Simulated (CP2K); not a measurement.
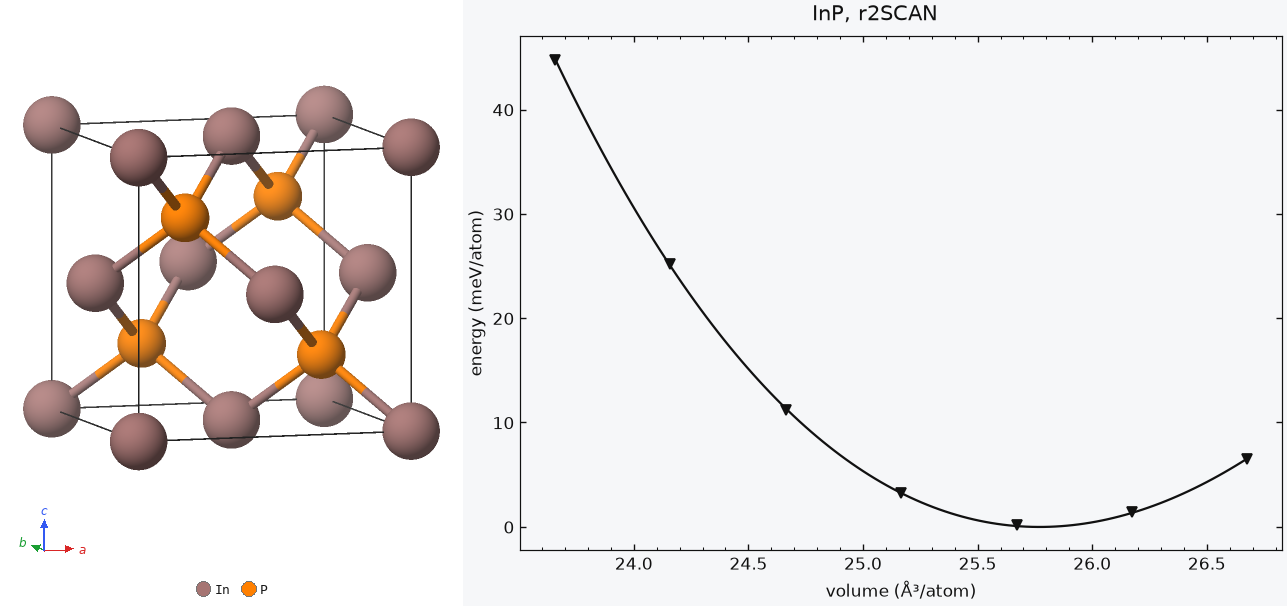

Caption: Energy against volume for InP, space group F-43m (No. 216). The conventional cell is drawn beside the plot.

A third-order Birch–Murnaghan fit gives V0 = 25.77 Å³/atom, B0 = 70.4 GPa and B′ = 4.7. The energy is 44.75 meV/atom at volume 23.66 Å³/atom and 6.53 meV/atom at 26.68 Å³/atom; the lowest computed point is at volume 25.67 Å³/atom (0.13 meV/atom).

Computed with CP2K 2026.2: DFT in Gaussian orbitals with a plane-wave density, no spin polarisation; energies at scaled volumes of the given cell, shape and fractions fixed, counted from the fit's minimum, third-order Birch-Murnaghan fit. Level: r2SCAN.

k mesh 8×8×8; occupations Fermi–Dirac; smearing width 0.05 eV; potentials GTH SCAN with UZH TZVP basis; density cutoff 9184 eV; program settings ngrids 5, basis sets In TZVP-MOLOPT-SCAN-GTH-q13, basis sets P TZVP-MOLOPT-SCAN-GTH-q5, cutoff ry 675 Ry, rel cutoff ry 60 Ry.

Cell as given: a = 4.144 Å, b = 4.144 Å, c = 4.144 Å, α = 60.00°, β = 60.00°, γ = 60.00°; 2 atoms.

Cost: the r2SCAN equation of state behind this (2 atoms in its input) took 11 min (wall time) on one thread of Arm Neoverse V2. The host was shared with other jobs, which can slow a run.
